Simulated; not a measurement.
## Run report: AuTe2, single-point calculation

The run: single-point calculation of AuTe2 (C2/m, 3 atoms in the cell). Method and program: DFT, PBE, plane waves, PAW, no spin polarisation.

The structure derives from an entry of the Crystallography Open Database. Figures and captions count atoms from 1; the log counts them from 0 in places.

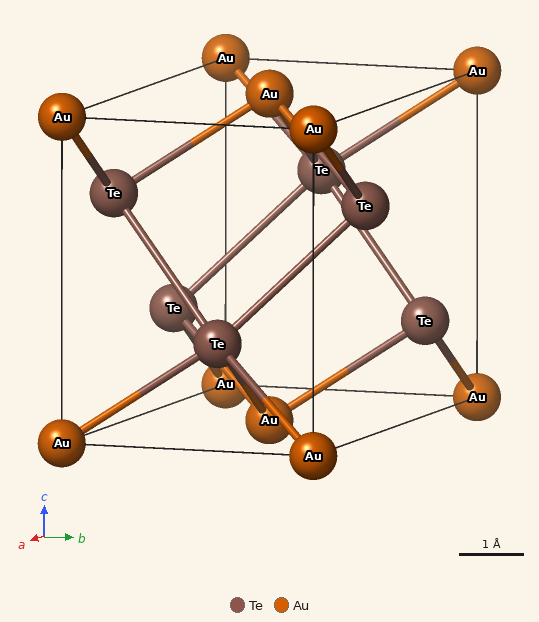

*The input geometry (ball-and-stick view of the cell 2 times as large as that of the calculation, set on its symmetry axes, seen slightly off an axis). An atom can appear more than once, as a periodic image.*

## The input
```yaml
crystal:
  lattice:
    - [3.668756403543, -2.112111004707, -0.002743640008971]
    - [3.668756403543, 2.112111004707, -0.002743640008971]
    - [-0.007482239216699, 2.443334874821e-17, 5.1812971976]
  atoms:
    - { symbol: Te, position: [0.682769571367, 0.682769571367, 0.7089229788244] }
    - { symbol: Te, position: [0.317230428633, 0.317230428633, 0.2910770211756] }
    - { symbol: Au, position: [-8.020245846821e-20, -8.020245846821e-20, 4.705553589565e-19] }
basis:
  ecutwfc: 420
  ecutrho_ratio: 4
kpoints:
  mp_grid: { grid: [6, 6, 6], shift: [0.5, 0.5, 0.5] }
hamiltonian:
  xc: pbe
scf:
  occupations: { method: gaussian, width: 0.05 }
output:
  forces: true
  stress: true
```

Machine: 4 threads of Arm Neoverse V1, 24 GiB of memory available, shared host.

Launch command:
```bash
dft run input.yaml --threads 4 --pin off --max-ram 8192MiB --backend cpu --events-out ev --progress --plain --runs-dir out
```

## Log
```
Engine: dft, aarch64-unknown-linux-gnu
Pseudopotentials: kind: paw
Pseudopotential: Te, paw, valence charge 16, recommended cutoff 420 eV (normal), Te.paw
Pseudopotential: Au, paw, valence charge 19, recommended cutoff 420 eV (normal), Au.paw
Functional definition: PBE
  parameter kappa = 0.804
  parameter beta = 0.06672455060314922
  exchange = pbe_x(kappa = kappa, mu = beta*pi^2/3)
  correlation = pbe_c(beta = beta)
Crystal: 3 atoms, lattice volume = 80.298 Å³
Basis set: ecut = 420 eV, 1557 PW (Γ), exchange–correlation on 60×60×72 points (8 copies of the dense FFT grid, shifted against one another)
Bands: 30, of which v1, the nominal top of the filled ones, is band 26 counted from 1 (25 counted from 0)
Symmetry: 4 space group operations
Space group: C2/m (ITA 12), of the structure as read, at distance tolerance 4.3e-5 Å
k-points: 63 of 216
Non-local potential: Te, projectors of the file, l = 0: 2, l = 1: 2, l = 2: 2, l = 3: 2
Non-local potential: Au, projectors of the file, l = 0: 3, l = 1: 2, l = 2: 2, l = 3: 1
PAW form: soft (Blöchl's): semilocal exchange-correlation on the pseudo side does not see the compensation charge
PAW one-centre angular grid: Te, 590 points (default); XC on 64 Gauss nodes
PAW one-centre angular grid: Au, 590 points (default); XC on 64 Gauss nodes
Initial density: superposition of atomic densities (neutral atoms: chi_scale 0, normalization atom), corrected by the library's trained network
Initial wavefunctions: pseudopotential atomic-orbital guess
Functional: x = pbe(κ = 0.804, μ = 0.2195149727645171), c = pbe(β = 0.06672455060314922)
SCF iter   1: F=—  HF=-27109.454974 eV  |F-HF|=—  |Δ(HF+E_count)|=         —  Δρ=1.47e-3  dr2=1.36e-3  ethr=1.77e-3  ⟨swp⟩=6.3  Hψ=8017  notcnv=0
preconditioner: auto → LDOS  [metal: Δε(μ)=0.017 eV  Ē_g=8.609 eV  σ=0.050 eV  W_gap=0.19  n_scr=22 (ndim 8)  ℏωp=19.9 eV  f_vac=0.016  D(μ)=2.60/eV (n_scr^D=20)  β→1.0]
SCF iter   2: F=—  HF=-27109.455622 eV  |F-HF|=—  |Δ(HF+E_count)|=   6.48e-4  Δρ=5.74e-4  dr2=3.10e-4  ethr=2.67e-6  ⟨swp⟩=2.9  Hψ=4332  notcnv=0  defer=12
SCF iter   3: F=—  HF=-27109.455573 eV  |F-HF|=—  |Δ(HF+E_count)|=   4.92e-5  Δρ=2.31e-4  dr2=4.54e-5  ethr=6.09e-7  ⟨swp⟩=2.0  Hψ=3220  notcnv=0  defer=12
SCF iter   4: F=—  HF=-27109.455577 eV  |F-HF|=—  |Δ(HF+E_count)|=   4.73e-6  Δρ=5.99e-5  dr2=2.79e-6  ethr=8.90e-8  ⟨swp⟩=2.0  Hψ=3219  notcnv=0  defer=12
SCF iter   5: F=—  HF=-27109.455578 eV  |F-HF|=—  |Δ(HF+E_count)|=   4.72e-7  Δρ=1.48e-5  dr2=1.57e-7  ethr=5.47e-9  ⟨swp⟩=3.0  Hψ=3413  notcnv=0  defer=12
SCF iter   6: F=-27109.455578 eV  HF=-27109.455578 eV  |F-HF|=1.75e-8  |Δ(HF+E_count)|=   6.72e-8  Δρ=5.32e-6  dr2=3.09e-8  ethr=1.96e-10  ⟨swp⟩=5.0  Hψ=6678  notcnv=0
SCF 1 converged in 6 iterations: F = -27109.455578 eV  dr2 = 3.09e-8
  greatest PAW one-centre occupation: 1.000 electrons in one spin orbital (limit 2), on the Au atom at site 2 (counted from 0), in its partial waves of l = 0
SCF converged after 6 iterations
Free energy (F): -27109.455578 eV
Harris-Foulkes:  -27109.455578 eV  (|F-HF|=1.75e-8)
Internal energy: -27109.452294 eV  (E = F + TS)
E sigma→0 (E₀):  -27109.453936 eV
Entropy (-TS):   -0.003284 eV (-1.095 meV/atom)
Fermi energy:    12.068331 eV
--- Per-component energies (eV) ---
  E_band       = -804.552922
  E_kinetic    = 964.335354
  E_local      = -4686.712873  (includes V_loc(G=0)·N_el)
  E_nonlocal   = -547.912944
  E_hartree    = 2534.656818
  E_xc         = -476.433293
  E_vxc        = -483.287701  (∫ρ·V_xc dr)
  E_paw        = -19030.488536  (= ΣΔE_a)
  E_vpaw       = -1120.295723  (= ΣTr[D̂ρ^β])
  E_aug_tail   = 0.001091  (compensation charges beyond the density's cutoff)
  E_ewald      = -5866.897911
  E_smearing   = -0.003284  (= −TS)
  E_closure    = 0.000000  (closes the sum)
  Σ components = -27109.455578   (vs F -27109.455578, Δ=0.00e0)
--- Forces (eV/Å), atoms counted from 1 ---
  atom   1  Te     0.00633989     0.00000000     0.08400430
  atom   2  Te    -0.00633989    -0.00000000    -0.08400430
  atom   3  Au     0.00000000     0.00000000     0.00000000
  max |Σ_I F_I| component: 8.67e-19 eV/Å
--- Stress (GPa, compression-positive) ---
        0.099150       0.000000      -0.238612
        0.000000       0.222295       0.000000
       -0.238612       0.000000       0.579687
  P = ⅓ Tr σ = 0.3004 GPa (3.004 kbar)
```

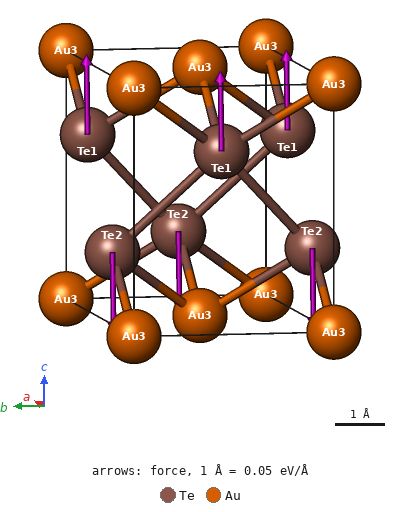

*Forces on the atoms as pink arrows (ball-and-stick view of the cell 2 times as large as that of the calculation, set on its symmetry axes, seen at an oblique angle; atoms are numbered from 1 in the order of the input).*

The largest act on Te1, Te2 (0.08 eV/Å). The geometry is not a stationary point of this energy.

## Results in brief

| quantity | value |
| --- | --- |
| outcome | converged |
| space group (tolerance 0.01 Å) | C2/m (12) |
| electrons treated | 51 |
| free energy | −27109.4556 eV |
| Fermi energy | 12.068 eV |
| pressure | 0.30 GPa |
| largest force (length of the vector) | 0.084 eV/Å |
| wall time | 2 s (CPU time 7.2 s) |
| peak memory | 0.45 GiB |

## Remarks

Settings chosen away from the usual ones: kpoints.mp_grid.shift = [0.5, 0.5, 0.5]. Spin–orbit coupling is left out, which matters for Au.
